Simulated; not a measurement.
# The first electron to leave Pr⁶⁺

Aim: remove one electron from each of the outer sub-shells of Pr⁶⁺ ([Kr] 4d10 5s2 5p5) in turn, let the ion relax, and find the cheapest removal. The parent's configuration is the lowest that an earlier search found at this level.

Method: scalar-relativistic Kohn-Sham, r2SCAN, spin-polarised, spherical densities, finite nucleus; open shells are filled with parallel spins first. Code: a radial shooting solver on a logarithmic mesh, Libxc functionals.

5 further runs of the same task are left out: 1 that didn't finish, 4 set aside as unsound or not needed.

### Step 1. Starting point

```
element            : praseodymium (Z = 59)
charge             : +6
electrons          : 53
configuration      : [Kr] 4d10 5s2 5p5
nuclear rms radius : 4.8919 fm
```

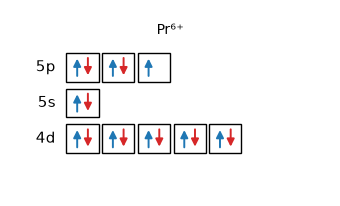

Outer shells as boxes.

In the logs a row gives level, spin channel, occupation and eigenvalue; Etot, Ekin, Encl (electron-nucleus), Eh (Hartree) and Exc are energies, all in hartree; err is the last residual, it the number of iterations.

### Step 2. The parent, Pr⁶⁺

The parent was computed earlier with the same settings: E = -9229.917653 hartree. Its outer levels (eV):

```csv
level,occupation,energy (eV)
4p up,3,-311.00
4p down,3,-310.82
4d up,5,-202.21
4d down,5,-201.98
5s up,1,-113.93
5s down,1,-112.56
5p up,3,-92.075
5p down,2,-90.721
```

### Step 3. Remove 5p: [Kr] 4d10 5s2 5p4

The run's settings:

```text
Z 59
configuration [Kr] 4d10 5s2 5p4
relativity scalar-relativistic
functional r2scan,r2scan
spin polarised
nucleus finite rms 4.8919 fm
c 137.035999084
```

The program printed:

```text
1s      1   1.0000       -1543.10534361
2s      1   1.0000        -252.41092424
2p      1   3.0000        -226.15177730
3s      1   1.0000         -58.03586017
3p      1   3.0000         -49.67335207
3d      1   5.0000         -37.93689567
4s      1   1.0000         -14.85542396
4p      1   3.0000         -12.07357483
4d      1   5.0000          -8.07205443
5s      1   1.0000          -4.76806527
5p      1   3.0000          -3.94159882
1s      2   1.0000       -1543.09457093
2s      2   1.0000        -252.40886638
2p      2   3.0000        -226.14467249
3s      2   1.0000         -58.03082007
3p      2   3.0000         -49.66624654
3d      2   5.0000         -37.92923382
4s      2   1.0000         -14.84040690
4p      2   3.0000         -12.05939844
4d      2   5.0000          -8.05391058
5s      2   1.0000          -4.65193422
5p      2   1.0000          -3.82568942
Etot -9226.33883306032
Ekin 9800.038308129488
Encl -22174.740427736127
Eh 3360.772082906501
Exc -212.40879636018093
err 4.560503214990561e-06
it 10
```

E − E(parent) = 97.385 eV.

### Step 4. Remove 5s: [Kr] 4d10 5s1 5p5

Changes since step 3:

```diff
@@ -1,3 +1,3 @@
 Z 59
-configuration [Kr] 4d10 5s2 5p4
+configuration [Kr] 4d10 5s1 5p5
 relativity scalar-relativistic
```

The program printed:

```text
1s      1   1.0000       -1543.15351184
2s      1   1.0000        -252.45953877
2p      1   3.0000        -226.19923542
3s      1   1.0000         -58.08596621
3p      1   3.0000         -49.72324573
3d      1   5.0000         -37.98684399
4s      1   1.0000         -14.90376052
4p      1   3.0000         -12.12146302
4d      1   5.0000          -8.11906851
5s      1   1.0000          -4.79693254
5p      1   3.0000          -3.96496044
1s      2   1.0000       -1543.14354126
2s      2   1.0000        -252.45630529
2p      2   3.0000        -226.19286903
3s      2   1.0000         -58.07948553
3p      2   3.0000         -49.71527372
3d      2   5.0000         -37.97851016
4s      2   1.0000         -14.88539682
4p      2   3.0000         -12.10356382
4d      2   5.0000          -8.09597533
5s      2   0.0000          -4.66526249
5p      2   2.0000          -3.84720286
Etot -9225.517492044193
Ekin 9799.020515940365
Encl -22170.61836422996
Eh 3358.411957105802
Exc -212.33160086040186
err 4.453938653091175e-06
it 10
```

E − E(parent) = 119.73 eV.

### Step 5. Remove 4d: [Kr] 4d9 5s2 5p5

Changes since step 4:

```diff
@@ -1,3 +1,3 @@
 Z 59
-configuration [Kr] 4d10 5s1 5p5
+configuration [Kr] 4d9 5s2 5p5
 relativity scalar-relativistic
```

The program printed:

```text
1s      1   1.0000       -1543.61667082
2s      1   1.0000        -252.96552140
2p      1   3.0000        -226.70302100
3s      1   1.0000         -58.53761191
3p      1   3.0000         -50.17628160
3d      1   5.0000         -38.45277855
4s      1   1.0000         -15.26608539
4p      1   3.0000         -12.46737078
4d      1   5.0000          -8.43936516
5s      1   1.0000          -4.87977372
5p      1   3.0000          -4.03005614
1s      2   1.0000       -1543.61084609
2s      2   1.0000        -252.93611859
2p      2   3.0000        -226.67770920
3s      2   1.0000         -58.52951401
3p      2   3.0000         -50.16404853
3d      2   5.0000         -38.42896888
4s      2   1.0000         -15.18968965
4p      2   3.0000         -12.39192896
4d      2   4.0000          -8.36486668
5s      2   1.0000          -4.81390835
5p      2   2.0000          -3.96915357
Etot -9222.0301473202
Ekin 9795.928448236446
Encl -22145.42529416304
Eh 3339.090820121712
Exc -211.62412151531768
err 4.322345206425115e-06
it 10
```

E − E(parent) = 214.63 eV.

### Step 6. Remove 4p: [Ar] 3d10 4s2 4p5 4d10 5s2 5p5

Changes since step 5:

```diff
@@ -1,3 +1,3 @@
 Z 59
-configuration [Kr] 4d9 5s2 5p5
+configuration [Ar] 3d10 4s2 4p5 4d10 5s2 5p5
 relativity scalar-relativistic
```

The program printed:

```text
1s      1   1.0000       -1543.78458786
2s      1   1.0000        -253.02202535
2p      1   3.0000        -226.77264927
3s      1   1.0000         -58.59935528
3p      1   3.0000         -50.23912351
3d      1   5.0000         -38.50729913
4s      1   1.0000         -15.30461887
4p      1   3.0000         -12.50293601
4d      1   5.0000          -8.46903110
5s      1   1.0000          -4.88451369
5p      1   3.0000          -4.03395306
1s      2   1.0000       -1543.75204949
2s      2   1.0000        -253.01489959
2p      2   3.0000        -226.75032552
3s      2   1.0000         -58.58541786
3p      2   3.0000         -50.21917018
3d      2   5.0000         -38.48483552
4s      2   1.0000         -15.21474010
4p      2   2.0000         -12.41688428
4d      2   5.0000          -8.39083583
5s      2   1.0000          -4.82215964
5p      2   2.0000          -3.97507601
Etot -9218.007288625999
Ekin 9791.460008978476
Encl -22134.712903829903
Eh 3336.6284571081887
Exc -211.38285088276123
err 4.292918836534875e-06
it 10
```

E − E(parent) = 324.10 eV.

### Step 7. Summary of results

```csv
case,final configuration,Δ-SCF (eV),−ε of the level emptied (eV)
remove 5p,[Kr] 4d10 5s2 5p4,97.385,90.721
remove 5s,[Kr] 4d10 5s1 5p5,119.73,112.56
remove 4d,[Kr] 4d9 5s2 5p5,214.63,201.98
remove 4p,[Ar] 3d10 4s2 4p5 4d10 5s2 5p5,324.10,310.82
```

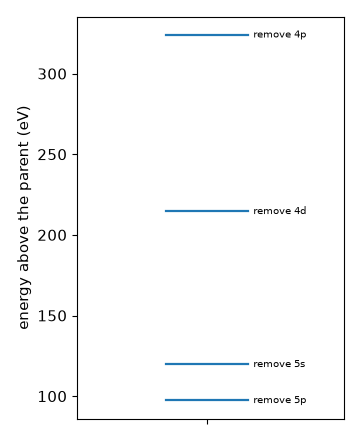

Cost of each removal (blue) and rearrangement (red).

In words: The 5p electron leaves first, at 97.385 eV; the next cheapest, 5s, costs 119.73 eV. 5p is also the highest occupied level of the parent. NIST lists 97 eV (theoretical); its ground configuration differs from the one found lowest here for the parent and the ion. Open shells are spherical and high-spin; term and fine-structure splittings are not resolved. Spin-orbit splitting is averaged out at the scalar-relativistic level.

Cost: 5 timed runs behind this took 0.23 s of wall time each, on one thread (processor not recorded).
